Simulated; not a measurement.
# A convergence test on P2Ru (Pnnm): wavefunction cutoff

Aim: see how gap, energy and time of P2Ru (Pnnm) follow the wavefunction cutoff.

Calculated with an electronic-structure code; DFT, LDA, plane waves, PAW; PAW set soft_1.

### 1. The structure

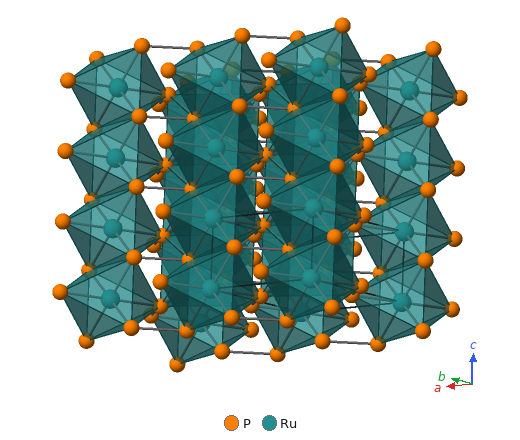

The cell as given, from a free direction (phosphorus orange, ruthenium teal). 2×1×3 cells are drawn. Some periodic images of atoms are drawn too.

The cell and positions come from the Crystallography Open Database and are kept as given unless a step says otherwise.

### 2. Wavefunction cutoff: 190 eV

File input.yaml:

```yaml
crystal:
  lattice:
    - [5.1169, 0.0, 0.0]
    - [0.0, 5.8915, 0.0]
    - [0.0, 0.0, 2.8709]
  atoms:
    - { symbol: P, position: [0.1617, 0.3727, 0.0] }
    - { symbol: P, position: [0.8383, 0.6273, 0.0] }
    - { symbol: P, position: [0.6617, 0.1273, 0.5] }
    - { symbol: P, position: [0.3383, 0.8727, 0.5] }
    - { symbol: Ru, position: [0.0, 0.0, 0.0] }
    - { symbol: Ru, position: [0.5, 0.5, 0.5] }
kpoints:
  mp_grid: { grid: [4, 4, 8] }
  band_path:
    path:
      - [0.0, 0.0, 0.0]
      - [0.5, 0.0, 0.0]
      - [0.5, 0.5, 0.0]
      - [0.0, 0.5, 0.0]
      - [0.0, 0.0, 0.5]
      - [0.5, 0.0, 0.5]
      - [0.5, 0.5, 0.5]
      - [0.0, 0.5, 0.5]
      - [0.0, 0.0, 0.25]
      - [0.0, 0.25, 0.25]
    npoints: 1
hamiltonian:
  xc: lda
  pseudopotentials: { kind: paw, paw: { folder: soft_1 }, xc_functional: pbe }
scf:
  occupations: { method: fermi_dirac, width: 0.02 }
  n_extra_bands: 6
  max_iter: 80
output:
  eigenvalues: true
  forces: true
  stress: true
basis:
  ecutwfc: 190.0
```

The run is started by

```bash
> dft run input.yaml --threads 2 --pin off --max-ram 92160MiB --backend cuda --events-out ev --progress --plain --runs-dir out --devices 1 --max-vram 13GiB
```

Numbers of over 12 decimals in the logs are rounded to 6 here.

The program printed:

```text
Warning: basis.ecutwfc = 190 eV is below the records' recommended 420 eV, and the density's cutoff is lower with it unless basis.ecutrho_ratio is high enough to keep the records' density cutoff: compare with a run at a higher cutoff
scf.n_extra_bands = 6 over 26 filled bands (N_el = 52.0): the run solves 32 bands
GPUs: using 1 of 1 available (devices: 1).
Engine: dft, x86_64-unknown-linux-gnu
Pseudopotentials: kind: paw
Pseudopotential: P, paw, valence charge 5, recommended cutoff 420 eV (normal), soft_1/P.paw
Pseudopotential: Ru, paw, valence charge 16, recommended cutoff 420 eV (normal), soft_1/Ru.paw
Functional definition: SPW92
  exchange = slater_x
  correlation = pw_c
device memory: the entry about to start is reckoned to put 1.5 GiB on a device that reports 26.3 GiB free (of which the cap on the GPU budget leaves the run 13.0 GiB)
GPU FFT provider: cuFFT
GPU libraries: cuBLAS 13.8.2, cuFFT 12.4.0, cuSOLVER 12.3.4
Crystal: 6 atoms, lattice volume = 86.547 Å³
Basis set: ecut = 190 eV, 525 PW (Γ)
Bands: 32, of which v1, the nominal top of the filled ones, is band 26 counted from 1 (25 counted from 0)
Symmetry: 8 space group operations
Space group: Pnnm (ITA 58), of the structure as read, at distance tolerance 4.4e-5 Å
k-points: 45 of 128
Non-local potential: P, projectors of the file, l = 0: 2, l = 1: 2, l = 2: 1
Non-local potential: Ru, projectors of the file, l = 0: 3, l = 1: 2, l = 2: 2, l = 3: 1
PAW form: soft (Blöchl's): semilocal exchange-correlation on the pseudo side does not see the compensation charge
PAW frozen core: P, regenerated for the run's functional, and the local potential with it (the file was generated under x = pbe(κ = 0.804, μ = 0.219515), c = pbe(β = 0.066725))
PAW frozen core: Ru, regenerated for the run's functional, and the local potential with it (the file was generated under x = pbe(κ = 0.804, μ = 0.219515), c = pbe(β = 0.066725))
PAW one-centre angular grid: P, 110 points (default); XC on 64 Gauss nodes
PAW one-centre angular grid: Ru, 590 points (default); XC on 64 Gauss nodes
Initial density: superposition of atomic densities (chi_scale 0.1, normalization cell, long waves kept (reshape's long-wave potential 0.00 eV rms))
Initial wavefunctions: pseudopotential atomic-orbital guess
GPU buffer pool allocated for 9720 grid points (all kernels)
GPU transforms: local potential and band sums: pruned to the plane-wave sphere, on 24×27×15
Functional: x = slater, c = lda
SCF iter   1: F=—  HF=-14411.562312 eV  |F-HF|=—  |Δ(HF+E_count)|=         —  Δρ=1.60e-1  dr2=2.36e1  ethr=3.10e-3  ⟨swp⟩=8.3  Hψ=6782  notcnv=0
preconditioner: auto → Resta (q_TF=auto, 2.506 Å⁻¹)  ε∞=9.7  [insulator: Δε(μ)=0.118 eV  Ē_g=8.113 eV  σ=0.020 eV  W_gap=0.90  n_scr=22 (ndim 8)  ℏωp=23.9 eV  f_vac=0.000  D(μ)=0.11/eV (n_scr^D=0)  ε∞_Penn≈9.7]
SCF iter   2: F=—  HF=-14406.596565 eV  |F-HF|=—  |Δ(HF+E_count)|=    4.97e0  Δρ=7.67e-2  dr2=5.01e0  ethr=3.10e-3  ⟨swp⟩=2.7  Hψ=3274  notcnv=0  defer=44
SCF iter   3: F=—  HF=-14405.261331 eV  |F-HF|=—  |Δ(HF+E_count)|=    1.34e0  Δρ=6.38e-3  dr2=4.29e-2  ethr=3.10e-3  ⟨swp⟩=2.4  Hψ=3231  notcnv=0  defer=44
SCF iter   4: F=—  HF=-14405.255671 eV  |F-HF|=—  |Δ(HF+E_count)|=   5.66e-3  Δρ=1.95e-3  dr2=2.57e-3  ethr=8.26e-5  ⟨swp⟩=2.4  Hψ=2320  notcnv=0  defer=44
SCF iter   5: F=—  HF=-14405.254865 eV  |F-HF|=—  |Δ(HF+E_count)|=   8.06e-4  Δρ=2.38e-4  dr2=5.00e-5  ethr=4.95e-6  ⟨swp⟩=2.8  Hψ=2628  notcnv=0  defer=44
SCF iter   6: F=—  HF=-14405.254935 eV  |F-HF|=—  |Δ(HF+E_count)|=   7.02e-5  Δρ=5.28e-5  dr2=2.92e-6  ethr=9.61e-8  ⟨swp⟩=2.1  Hψ=2164  notcnv=0  defer=44
SCF iter   7: F=-14405.254935 eV  HF=-14405.254935 eV  |F-HF|=1.21e-8  |Δ(HF+E_count)|=   3.29e-7  Δρ=6.56e-6  dr2=3.55e-8  ethr=1.92e-10  ⟨swp⟩=7.0  Hψ=6804  notcnv=0
SCF 1 converged in 7 iterations: F = -14405.254935 eV  dr2 = 3.55e-8
[...]
device memory: the entry about to start is reckoned to put 0.5 GiB on a device that reports 26.3 GiB free (of which the cap on the GPU budget leaves the run 13.0 GiB)
NSCF: frozen V_eff on 10 k-points
SCF converged after 7 iterations
Free energy (F): -14405.254935 eV
Harris-Foulkes:  -14405.254935 eV  (|F-HF|=1.21e-8)
Internal energy: -14405.254696 eV  (E = F + TS)
E sigma→0 (E₀):  -14405.254815 eV
Entropy (-TS):   -0.000239 eV (-0.040 meV/atom)
Fermi energy:    13.974184 eV
--- Per-component energies (eV) ---
  E_band       = -285.977397
  E_kinetic    = 1226.628885
  E_local      = -4160.478595  (includes V_loc(G=0)·N_el)
  E_nonlocal   = 916.119975
  E_hartree    = 1505.747222
  E_xc         = -637.393413
  E_vxc        = -688.419853  (∫ρ·V_xc dr)
  E_paw        = -8860.648763  (= ΣΔE_a)
  E_vpaw       = -591.307767  (= ΣTr[D̂ρ^β])
  E_aug_tail   = -0.006302  (compensation charges beyond the density's cutoff)
  E_ewald      = -4396.836480
  E_core_change = 1.612775  (= ΣΔE_core)
  E_smearing   = -0.000239  (= −TS)
  E_closure    = 0.000000  (closes the sum)
  Σ components = -14405.254935   (vs F -14405.254935, Δ=0.00e0)
--- Forces (eV/Å), atoms counted from 1 ---
  atom   1  P      0.15841932     0.02175120    -0.00000000
  atom   2  P     -0.15841932    -0.02175120     0.00000000
  atom   3  P      0.15841932    -0.02175120    -0.00000000
  atom   4  P     -0.15841932     0.02175120     0.00000000
  atom   5  Ru     0.00000000     0.00000000     0.00000000
  atom   6  Ru     0.00000000     0.00000000     0.00000000
  max |Σ_I F_I| component: 8.27e-25 eV/Å
--- Stress (GPa, compression-positive) ---
       -4.401265       0.000000       0.000000
        0.000000      -3.889758      -0.000000
        0.000000      -0.000000      -3.033941
  P = ⅓ Tr σ = -3.7750 GPa (-37.750 kbar)
--- Band table (eV; the first three rows and the last of 45) ---
  k-point 0: bands = [... 22 lower, 12.3388, 12.6617, 12.8378, 13.4037, 15.2459, 16.6914, 16.8485, 17.6005, ... 2 higher]
  k-point 1: bands = [... 22 lower, 12.2781, 12.4742, 12.5179, 13.1755, 14.4382, 15.5544, 16.8446, 17.5947, ... 2 higher]
  k-point 2: bands = [... 22 lower, 12.0562, 12.1459, 12.5581, 12.7665, 14.0349, 14.3822, 16.6386, 16.8298, ... 2 higher]
  k-point 44: bands = [... 22 lower, 11.9576, 11.9576, 13.4297, 13.4297, 14.9769, 14.9769, 16.2792, 16.2792, ... 2 higher]
```

The job ended after 5.1 s (1 × NVIDIA H100 80GB HBM3 (shared by 6 runs) with 2 threads of AMD EPYC 7R13 (Zen 3), shared host; peak memory 0.93 GiB; 6.8 s of CPU time).

In the SCF lines HF is the Harris–Foulkes energy and dr2 the Hartree energy of the density residual, in eV; the loop may stop once dr2 is under the threshold and the program's other checks hold. Hψ counts applications of the Hamiltonian.

Numbers from this step:

```
pressure             : -3.775 GPa
gap                  : 0.1224 eV
valence top at       : T
conduction bottom at : k = (0.000, 0.000, 0.250)
least direct gap     : 0.8624 eV
```

The gap is indirect, with the least direct gap 0.74 eV higher.

### 3. Wavefunction cutoff: 290 eV

input.yaml, as its differences from that of step 2:

```diff
@@ -31,3 +31,3 @@
 scf:
-  occupations: { method: fermi_dirac, width: 0.02 }
+  occupations: { method: fixed }
   n_extra_bands: 6
@@ -39,2 +39,2 @@
 basis:
-  ecutwfc: 190.0
+  ecutwfc: 290.0
```

The program printed:

```text
[...]
GPUs: using 1 of 1 available (devices: 1).
[...]
GPU FFT provider: cuFFT
GPU libraries: cuBLAS 13.8.2, cuFFT 12.4.0, cuSOLVER 12.3.4
Crystal: 6 atoms, lattice volume = 86.547 Å³
Basis set: ecut = 290 eV, 953 PW (Γ)
Bands: 32, of which v1, the nominal top of the filled ones, is band 26 counted from 1 (25 counted from 0)
[... 1 set-up line as in the run before ...]
[...]
k-point 0: bands = [... 22 lower, 12.3603, 12.7404, 13.0416, 13.2935, 15.1584, 16.6619, 17.0265, 17.5411, ... 2 higher]
  k-point 1: bands = [... 22 lower, 12.3220, 12.5003, 12.5931, 13.0516, 14.3616, 15.5158, 16.9599, 17.5402, ... 2 higher]
  k-point 2: bands = [... 22 lower, 12.1994, 12.2656, 12.5465, 12.7191, 14.0372, 14.3832, 16.6893, 16.7722, ... 2 higher]
  k-point 44: bands = [... 22 lower, 12.0444, 12.0444, 13.3149, 13.3149, 15.1133, 15.1133, 16.2831, 16.2831, ... 2 higher]
[key lines of the parts left out:]
SCF converged after 8 iterations
Free energy (F): -14424.025977 eV
Fermi energy:    13.625643 eV
P = ⅓ Tr σ = -4.8103 GPa (-48.103 kbar)
```

It took 6 s on 1 × NVIDIA H100 80GB HBM3 (shared by 6 runs) with 2 threads; peak memory 0.96 GiB.

This step gave:

- pressure: -4.810 GPa
- gap: 0.4116 eV
- valence top at: T
- conduction bottom at: k = (0.000, 0.000, 0.250)
- least direct gap: 0.9377 eV

The gap is 0.412 eV, +0.289 eV from the run before at this level.

### 4. Wavefunction cutoff: 420 eV (the default)

input.yaml, the sections that differ from step 3:

```yaml
kpoints:
  mp_grid: { grid: [4, 4, 8] }
  band_path:
    path:
      - [[0.0, 0.0, 0.0], [0.5, 0.0, 0.0], [0.5, 0.5, 0.0], [0.0, 0.5, 0.0], [0.0, 0.0, 0.0], [0.0, 0.0, 0.5], [0.5, 0.0, 0.5], [0.5, 0.5, 0.5], [0.0, 0.5, 0.5], [0.0, 0.0, 0.5]]
      - [[0.5, 0.0, 0.0], [0.5, 0.0, 0.5]]
      - [[0.0, 0.5, 0.0], [0.0, 0.5, 0.5]]
      - [[0.5, 0.5, 0.0], [0.5, 0.5, 0.5]]
    npoints: 10
scf:
  occupations: { method: fermi_dirac, width: 0.02 }
  n_extra_bands: 6
output:
  eigenvalues: true
  forces: true
  stress: true
  write_density: true
  write_potential: true
  elf: true
  volumetric_format: npy
# crystal, hamiltonian: as in step 3
# basis: removed
```

The program printed:

```text
[...]
GPUs: using 1 of 1 available (devices: 1).
[...]
GPU FFT provider: cuFFT
GPU libraries: cuBLAS 13.8.2, cuFFT 12.4.0, cuSOLVER 12.3.4
Crystal: 6 atoms, lattice volume = 86.547 Å³
Basis set: ecut = 420 eV, 1671 PW (Γ)
Bands: 32, of which v1, the nominal top of the filled ones, is band 26 counted from 1 (25 counted from 0)
[... 1 set-up line as in the run before ...]
[...]
k-point 0: bands = [... 22 lower, 12.3714, 12.7511, 13.0517, 13.3159, 15.1493, 16.6596, 17.0372, 17.5378, ... 2 higher]
  k-point 1: bands = [... 22 lower, 12.3322, 12.5061, 12.6037, 13.0595, 14.3536, 15.5135, 16.9713, 17.5368, ... 2 higher]
  k-point 2: bands = [... 22 lower, 12.2085, 12.2753, 12.5288, 12.7050, 14.0451, 14.3877, 16.6973, 16.7695, ... 2 higher]
  k-point 44: bands = [... 22 lower, 12.0503, 12.0503, 13.2975, 13.2975, 15.1306, 15.1306, 16.2853, 16.2853, ... 2 higher]
[key lines of the parts left out:]
SCF converged after 7 iterations
Free energy (F): -14424.770881 eV
Fermi energy:    13.821302 eV
P = ⅓ Tr σ = -5.1525 GPa (-51.525 kbar)
```

It took 8.7 s on 1 × NVIDIA H100 80GB HBM3 (shared by 6 runs) with 2 threads; peak memory 0.99 GiB.

This step gave:

- pressure: -5.153 GPa
- gap: 0.4555 eV
- valence top at: T
- conduction bottom at: k = (0.000, 0.000, 0.250)
- least direct gap: 0.9482 eV

The gap is 0.456 eV, +0.044 eV from the run before at this level.

### 5. Wavefunction cutoff: 630 eV

input.yaml, the sections that differ from step 4:

```yaml
kpoints:
  mp_grid: { grid: [4, 4, 8] }
  band_path:
    path:
      - [0.0, 0.0, 0.0]
      - [0.5, 0.0, 0.0]
      - [0.5, 0.5, 0.0]
      - [0.0, 0.5, 0.0]
      - [0.0, 0.0, 0.5]
      - [0.5, 0.0, 0.5]
      - [0.5, 0.5, 0.5]
      - [0.0, 0.5, 0.5]
      - [0.0, 0.0, 0.25]
      - [0.0, 0.25, 0.25]
    npoints: 1
scf:
  occupations: { method: fixed }
  n_extra_bands: 6
  max_iter: 80
output:
  eigenvalues: true
  forces: true
  stress: true
basis:
  ecutwfc: 630.0
# crystal, hamiltonian: as in step 4
```

The program printed:

```text
[...]
GPUs: using 1 of 1 available (devices: 1).
[...]
GPU FFT provider: cuFFT
GPU libraries: cuBLAS 13.8.2, cuFFT 12.4.0, cuSOLVER 12.3.4
Crystal: 6 atoms, lattice volume = 86.547 Å³
Basis set: ecut = 630 eV, 3071 PW (Γ)
Bands: 32, of which v1, the nominal top of the filled ones, is band 26 counted from 1 (25 counted from 0)
[... 1 set-up line as in the run before ...]
[...]
k-point 0: bands = [... 22 lower, 12.3711, 12.7509, 13.0514, 13.3156, 15.1490, 16.6594, 17.0367, 17.5376, ... 2 higher]
  k-point 1: bands = [... 22 lower, 12.3319, 12.5058, 12.6035, 13.0592, 14.3534, 15.5133, 16.9708, 17.5365, ... 2 higher]
  k-point 2: bands = [... 22 lower, 12.2082, 12.2751, 12.5285, 12.7045, 14.0451, 14.3877, 16.6969, 16.7692, ... 2 higher]
  k-point 44: bands = [... 22 lower, 12.0500, 12.0500, 13.2970, 13.2970, 15.1306, 15.1306, 16.2850, 16.2850, ... 2 higher]
[key lines of the parts left out:]
SCF converged after 8 iterations
Free energy (F): -14424.780870 eV
Fermi energy:    13.588548 eV
P = ⅓ Tr σ = -5.1822 GPa (-51.822 kbar)
```

Elapsed: 6.4 s, on 1 × NVIDIA H100 80GB HBM3 (shared by 6 runs) with 2 threads; peak memory 0.96 GiB.

Numbers from this step:

```
pressure             : -5.182 GPa
gap                  : 0.4565 eV
valence top at       : T
conduction bottom at : k = (0.000, 0.000, 0.250)
least direct gap     : 0.9486 eV
```

The gap is 0.457 eV, +0.001 eV from the run before at this level.

### 6. The series

Differences are against the last row; a negative gap means that bands overlap, and a run with a band path holds that path's time. Times are wall times on 1 × NVIDIA H100 80GB HBM3 (shared by 6 runs) with 2 threads of AMD EPYC 7R13 (Zen 3), shared host, good to a factor of about two.

| wavefunction cutoff | gap (eV) | direct gap (eV) | gap error (eV) | energy error (meV/atom) | irreducible k | time |
| --- | --- | --- | --- | --- | --- | --- |
| 190 eV | 0.122 | 0.862 | −0.334 | +3254.3 | 45 | 5.1 s |
| 290 eV | 0.412 | 0.938 | −0.045 | +125.8 | 45 | 6 s |
| 420 eV | 0.456 | 0.948 | −0.001 | +1.7 | 45 | 8.7 s |
| 630 eV | 0.457 | 0.949 | +0.000 | +0.0 | 45 | 6.4 s |

### 7. What came out

```json
{"190 eV": "0.122 eV", "290 eV": "0.412 eV", "420 eV": "0.456 eV", "630 eV": "0.457 eV"}
```

In words: The gap holds to 0.02 eV from 420 eV on. At 190 eV the gap is off by −0.334 eV and the energy by +3254 meV/atom. The runs have no spin polarisation. For a closed low-spin shell that is the natural state; where a d or f shell is open it is a constraint, and the gap is then not the crystal's own.

[Paths, hosts, dates, memory and timing lines, banners, echoed tables and standing remarks are left out of the program output.]

[Logs are printed without paths, hosts, clocks, repeated set-up lines and the standing remarks that a program may print on its own settings, such as how far it seeks lower states.]

[Runs of the session that timed out or met a known fault of the program may be left out.]

[Cells called generated may have been cut or substituted from an entry of the Crystallography Open Database or the Materials Project.]

[Hosts, paths, dates, database ids (printed as entryN), source tags and the programs' standing remarks are cut or masked in the printed files.]
